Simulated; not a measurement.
**C2H3GaS: a spread of methods and bases**

Aim: run C2H3GaS under a spread of inputs, and see what each costs and gives.

Computed with an electronic-structure code, Gaussian basis. Level: the settings change from run to run.

### Step 1. The geometry

The structure was relaxed beforehand with PBE0-D4 in a triple-zeta def2 set.

SMILES `C=[C]1[S][GaH]1`, 7 atoms, charge 0, spin multiplicity 1.

Atoms are counted from 1 here; the program's logs count them from 0.

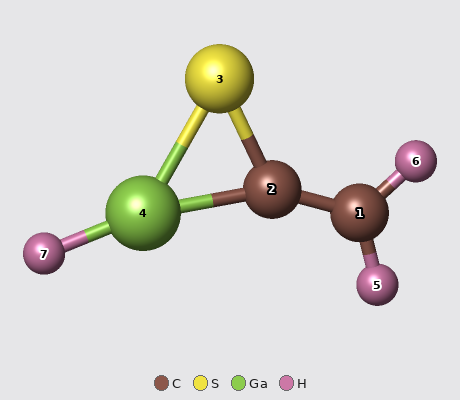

The structure; carbon brown, sulfur yellow, gallium green, hydrogen pink; atoms are numbered from 1 in the order of the file.

### Step 2. RPBE/x2c-TZVPPall

Set apart from the defaults: multiplicity 3, coordinates scaled by 0.96, density fitting with def2-universal-jkfit, D4 dispersion, the search for lower states set to off.

Input file in.yaml:

```yaml
crystal:
  periodic: [false, false, false]
  atoms:
    - {symbol: C, position_ang: [-0.056704, 1.073688, 0.850949]}
    - {symbol: C, position_ang: [-0.096093, 0.010232, 0.157285]}
    - {symbol: S, position_ang: [-0.967506, -1.473329, 0.359317]}
    - {symbol: Ga, position_ang: [0.356709, -1.053601, -1.241821]}
    - {symbol: H, position_ang: [0.540082, 1.875594, 0.561686]}
    - {symbol: H, position_ang: [-0.615608, 1.178908, 1.725805]}
    - {symbol: H, position_ang: [0.897969, -1.676868, -2.456995]}
basis:
  gaussian: {orbitals: x2c-TZVPPall, fitting: {mean_field: def2-universal-jkfit}}
magnetization: {spin_polarized: true, initial_magnetization: 2}
hamiltonian: {xc: {name: RPBE}, dispersion: d4}
scf: {lower_state_search: off}
output: {forces: true}
```

Command:

```
> dft run in.yaml --threads 2 --pin off --events-out ev --progress --plain --max-ram 4352MiB
```

Output, cut to the lines that bear on the results:

```text
Functional definition: RPBE
  name "RPBE"
  cite "Hammer, Hansen & Nørskov, Phys. Rev. B 59, 7413 (1999) doi:10.1103/PhysRevB.59.7413"
  cite "Perdew, Burke & Ernzerhof, Phys. Rev. Lett. 77, 3865 (1996) doi:10.1103/PhysRevLett.77.3865"
[...]
598 factors; integrals over basis functions are off by at most 1.3e0 eV
[...]
mean field -65878.86051192 eV, -2421.0034695175 hartree, gradient 4.8e-6 eV, S^2 2.008742; 0 other end points of the search recorded, 0 dependent functions left out
[...]
reference -65878.86055239 eV, -2421.0034710048 hartree; 32, 30 occupied and 162, 164 virtual orbitals, 598 factors
Total energy: -65879.50904352 eV, -2421.0273026144 hartree
Relativity: scalar
Atom 0 at    -0.056704     1.073688     0.850949 Å, force    -0.255331     4.644634     3.641974 eV/Å
Atom 1 at    -0.096093     0.010232     0.157285 Å, force     0.468096    -5.683415    -4.679484 eV/Å
Atom 2 at    -0.967506    -1.473329     0.359317 Å, force    -2.884754    -1.192592     3.292078 eV/Å
Atom 3 at     0.356709    -1.053601    -1.241821 Å, force     2.352188     0.694191    -2.880438 eV/Å
Atom 4 at     0.540082     1.875594     0.561686 Å, force     1.102022     1.594029    -0.454013 eV/Å
Atom 5 at    -0.615608     1.178908     1.725805 Å, force    -1.022483     0.352067     1.712626 eV/Å
Atom 6 at     0.897969    -1.676868    -2.456995 Å, force     0.240262    -0.408914    -0.632743 eV/Å
Dipole moment:    -0.012202     0.172552     0.139169 e Å
Checks for a lower state left out: stability, starts, cluster_reference, orbital_swaps, neighbouring_geometries, increment
```

Run time: 3.9 s. Hardware: 2 threads of Arm Neoverse V1, shared host.

Largest force 7.377 eV/Å, dipole 1.07 D, ⟨S²⟩ 2.009.

### Step 3. rPW86-PBE/def2-TZVPD

Options: coordinates scaled by 0.96, finite nuclei, D3(BJ) dispersion, high accuracy.

Changes to in.yaml since step 2:

```diff
@@ -11,6 +11,5 @@
 basis:
-  gaussian: {orbitals: x2c-TZVPPall, fitting: {mean_field: def2-universal-jkfit}}
-magnetization: {spin_polarized: true, initial_magnetization: 2}
-hamiltonian: {xc: {name: RPBE}, dispersion: d4}
-scf: {lower_state_search: off}
+  gaussian: {orbitals: def2-TZVPD, nuclear_model: gaussian}
+hamiltonian: {xc: {name: rPW86-PBE}, dispersion: d3bj}
+accuracy: high
 output: {forces: true}
```

Launched as before.

Output, cut to the lines that bear on the results:

```text
Functional definition: rPW86-PBE
  name "rPW86-PBE"
  cite "Murray, Lee & Langreth, J. Chem. Theory Comput. 5, 2754 (2009) doi:10.1021/ct900365q"
  cite "Perdew, Burke & Ernzerhof, Phys. Rev. Lett. 77, 3865 (1996) doi:10.1103/PhysRevLett.77.3865"
  parent pbe
[...]
3162 factors; integrals over basis functions are off by at most 4.4e-9 eV
[...]
mean field -65371.84098420 eV, -2402.3708455441 hartree, gradient 7.2e-8 eV, S^2 0.000000; 0 other end points of the search recorded, 0 dependent functions left out
[...]
reference -65371.84099985 eV, -2402.3708461190 hartree; 31, 31 occupied and 170, 170 virtual orbitals, 3162 factors
Total energy: -65372.00571114 eV, -2402.3768991474 hartree
Atom 0 at    -0.056704     1.073688     0.850949 Å, force     0.156670     2.120784     1.271428 eV/Å
Atom 1 at    -0.096093     0.010232     0.157285 Å, force     0.204197    -1.017087    -1.009744 eV/Å
Atom 2 at    -0.967506    -1.473329     0.359317 Å, force    -2.002446    -2.054908     1.419274 eV/Å
Atom 3 at     0.356709    -1.053601    -1.241821 Å, force     1.162509    -0.259252    -1.848347 eV/Å
Atom 4 at     0.540082     1.875594     0.561686 Å, force     1.034874     1.492747    -0.429759 eV/Å
Atom 5 at    -0.615608     1.178908     1.725805 Å, force    -0.964243     0.271387     1.572851 eV/Å
Atom 6 at     0.897969    -1.676868    -2.456995 Å, force     0.408439    -0.553671    -0.975704 eV/Å
Dipole moment:     0.259935     0.034279    -0.348212 e Å
```

It took 39 s on 2 threads of Arm Neoverse V1, shared host; peak memory 1.1 GiB.

Largest force 3.201 eV/Å, dipole 2.09 D.

### Step 4. LC-wPBE/pcseg-2

Input file in.yaml:

```yaml
crystal:
  periodic: [false, false, false]
  atoms:
    - {symbol: C, position_ang: [-0.059066, 1.118425, 0.886405]}
    - {symbol: C, position_ang: [-0.100097, 0.010658, 0.163838]}
    - {symbol: S, position_ang: [-1.007818, -1.534718, 0.374288]}
    - {symbol: Ga, position_ang: [0.371572, -1.097501, -1.293564]}
    - {symbol: H, position_ang: [0.562585, 1.953744, 0.585089]}
    - {symbol: H, position_ang: [-0.641259, 1.228029, 1.797714]}
    - {symbol: H, position_ang: [0.935385, -1.746737, -2.559370]}
basis:
  gaussian: {orbitals: pcseg-2}
hamiltonian: {xc: {name: LC-wPBE}}
output: {forces: true}
```

The command is unchanged.

Output, cut to the lines that bear on the results:

```text
Functional definition: LC-wPBE
  name "LC-wPBE"
  cite "Vydrov & Scuseria, J. Chem. Phys. 125, 234109 (2006) doi:10.1063/1.2409292"
  cite "Heyd & Scuseria, J. Chem. Phys. 120, 7274 (2004) doi:10.1063/1.1668634"
  cite "Ernzerhof & Perdew, J. Chem. Phys. 109, 3313 (1998) doi:10.1063/1.476928"
  cite "Perdew, Burke & Ernzerhof, Phys. Rev. Lett. 77, 3865 (1996) doi:10.1103/PhysRevLett.77.3865"
  parent pbe
[...]
1104 factors; their error is unknown
311 factors; integrals over basis functions are off by at most 4.9e-5 eV
[...]
mean field -65325.80305535 eV, -2400.6789828645 hartree, gradient 4.5e-5 eV, S^2 0.000000; 0 other end points of the search recorded, 0 dependent functions left out
[...]
reference -65325.80305536 eV, -2400.6789828648 hartree; 31, 31 occupied and 148, 148 virtual orbitals, 1104 factors
Total energy: -65325.80305536 eV, -2400.6789828648 hartree
Atom 0 at    -0.059066     1.118425     0.886405 Å, force    -0.019295    -0.285302    -0.173528 eV/Å
Atom 1 at    -0.100097     0.010658     0.163838 Å, force     0.013047     0.103254     0.054285 eV/Å
Atom 2 at    -1.007818    -1.534718     0.374288 Å, force     0.342596     0.224773    -0.332466 eV/Å
Atom 3 at     0.371572    -1.097501    -1.293564 Å, force    -0.249405    -0.138133     0.259846 eV/Å
Atom 4 at     0.562585     1.953744     0.585089 Å, force    -0.029079    -0.047298     0.008076 eV/Å
Atom 5 at    -0.641259     1.228029     1.797714 Å, force     0.034948    -0.024848    -0.067450 eV/Å
Atom 6 at     0.935385    -1.746737    -2.559370 Å, force    -0.092811     0.167553     0.251238 eV/Å
Dipole moment:     0.374374     0.073705    -0.484358 e Å
```

It took 4.5 s on 2 threads of Arm Neoverse V1, shared host.

Largest force 0.528 eV/Å, dipole 2.96 D.

### Step 5. RPBE/cc-pVDZ

This run has charge +1, multiplicity 2, atoms shaken by 0.03 Å, density fitting with cc-pVTZ-jkfit.

Input file in.yaml:

```yaml
crystal:
  periodic: [false, false, false]
  atoms:
    - {symbol: C, position_ang: [-0.101262, 1.160460, 0.891915]}
    - {symbol: C, position_ang: [-0.054588, 0.031300, 0.170171]}
    - {symbol: S, position_ang: [-0.991428, -1.532757, 0.334002]}
    - {symbol: Ga, position_ang: [0.396566, -1.137598, -1.259228]}
    - {symbol: H, position_ang: [0.581776, 1.986162, 0.587618]}
    - {symbol: H, position_ang: [-0.615524, 1.235279, 1.862406]}
    - {symbol: H, position_ang: [0.939952, -1.751535, -2.570696]}
basis:
  gaussian: {orbitals: cc-pVDZ, fitting: {mean_field: cc-pVTZ-jkfit}}
total_charge: 1
magnetization: {spin_polarized: true, initial_magnetization: 1}
hamiltonian: {xc: {name: RPBE}}
output: {forces: true}
```

The command is unchanged.

Output, cut to the lines that bear on the results:

```text
Functional definition: RPBE
  name "RPBE"
  cite "Hammer, Hansen & Nørskov, Phys. Rev. B 59, 7413 (1999) doi:10.1103/PhysRevB.59.7413"
  cite "Perdew, Burke & Ernzerhof, Phys. Rev. Lett. 77, 3865 (1996) doi:10.1103/PhysRevLett.77.3865"
[...]
576 factors; integrals over basis functions are off by at most 4.2e-2 eV
[...]
mean field -65323.01875218 eV, -2400.5766616103 hartree, gradient 2.3e-5 eV, S^2 0.759120; 3 other end points of the search recorded, 0 dependent functions left out
[...]
reference -65323.01879223 eV, -2400.5766630819 hartree; 31, 30 occupied and 57, 58 virtual orbitals, 576 factors
Total energy: -65323.01879223 eV, -2400.5766630819 hartree
Atom 0 at    -0.101262     1.160460     0.891915 Å, force     0.699056     1.749854     1.414854 eV/Å
Atom 1 at    -0.054588     0.031300     0.170171 Å, force    -0.591225    -2.457121    -1.210353 eV/Å
Atom 2 at    -0.991428    -1.532757     0.334002 Å, force    -1.388342     0.433982     2.102617 eV/Å
Atom 3 at     0.396566    -1.137598    -1.259228 Å, force     1.920824     0.124437    -2.554398 eV/Å
Atom 4 at     0.581776     1.986162     0.587618 Å, force    -0.459231     0.002675     0.060411 eV/Å
Atom 5 at    -0.615524     1.235279     1.862406 Å, force    -0.201951     0.114121     0.061204 eV/Å
Atom 6 at     0.939952    -1.751535    -2.570696 Å, force     0.020869     0.032053     0.125664 eV/Å
Dipole moment:     0.099049     0.384931     0.166874 e Å
```

Run time: 4.1 s. Hardware: 2 threads of Arm Neoverse V1, shared host.

Largest force 3.198 eV/Å, ⟨S²⟩ 0.759.

### Step 6. wPBEh/6-31G*

Options: charge +1, multiplicity 2, finite nuclei, high accuracy.

Input file in.yaml:

```yaml
crystal:
  periodic: [false, false, false]
  atoms:
    - {symbol: C, position_ang: [-0.059066, 1.118425, 0.886405]}
    - {symbol: C, position_ang: [-0.100097, 0.010658, 0.163838]}
    - {symbol: S, position_ang: [-1.007818, -1.534718, 0.374288]}
    - {symbol: Ga, position_ang: [0.371572, -1.097501, -1.293564]}
    - {symbol: H, position_ang: [0.562585, 1.953744, 0.585089]}
    - {symbol: H, position_ang: [-0.641259, 1.228029, 1.797714]}
    - {symbol: H, position_ang: [0.935385, -1.746737, -2.559370]}
basis:
  gaussian: {orbitals: "6-31G*", nuclear_model: gaussian}
total_charge: 1
magnetization: {spin_polarized: true, initial_magnetization: 1}
hamiltonian: {xc: {name: wPBEh}}
accuracy: high
```

The command is unchanged.

Output, cut to the lines that bear on the results:

```text
Functional definition: wPBEh
  name "wPBEh"
  cite "Heyd, Scuseria & Ernzerhof, J. Chem. Phys. 118, 8207 (2003) doi:10.1063/1.1564060"
  cite "Krukau, Vydrov, Izmaylov & Scuseria, J. Chem. Phys. 125, 224106 (2006) doi:10.1063/1.2404663"
  cite "Heyd & Scuseria, J. Chem. Phys. 120, 7274 (2004) doi:10.1063/1.1668634"
  cite "Ernzerhof & Perdew, J. Chem. Phys. 109, 3313 (1998) doi:10.1063/1.476928"
  cite "Perdew, Burke & Ernzerhof, Phys. Rev. Lett. 77, 3865 (1996) doi:10.1103/PhysRevLett.77.3865"
  parent pbe
[...]
1871 factors; integrals over basis functions are off by at most 4.4e-9 eV
105 factors; integrals over basis functions are off by at most 1.2e-9 eV
[...]
mean field -65305.85071623 eV, -2399.9457479258 hartree, gradient 4.3e-8 eV, S^2 0.773465; 2 other end points of the search recorded, 0 dependent functions left out
reference -65305.85072052 eV, -2399.9457480835 hartree; 31, 30 occupied and 59, 60 virtual orbitals, 1871 factors
Total energy: -65305.85072052 eV, -2399.9457480835 hartree
```

Run time: 14 s. Hardware: 2 threads of Arm Neoverse V1, shared host; peak memory 0.49 GiB.

⟨S²⟩ 0.773.

(Continued in part 2 of 2.)
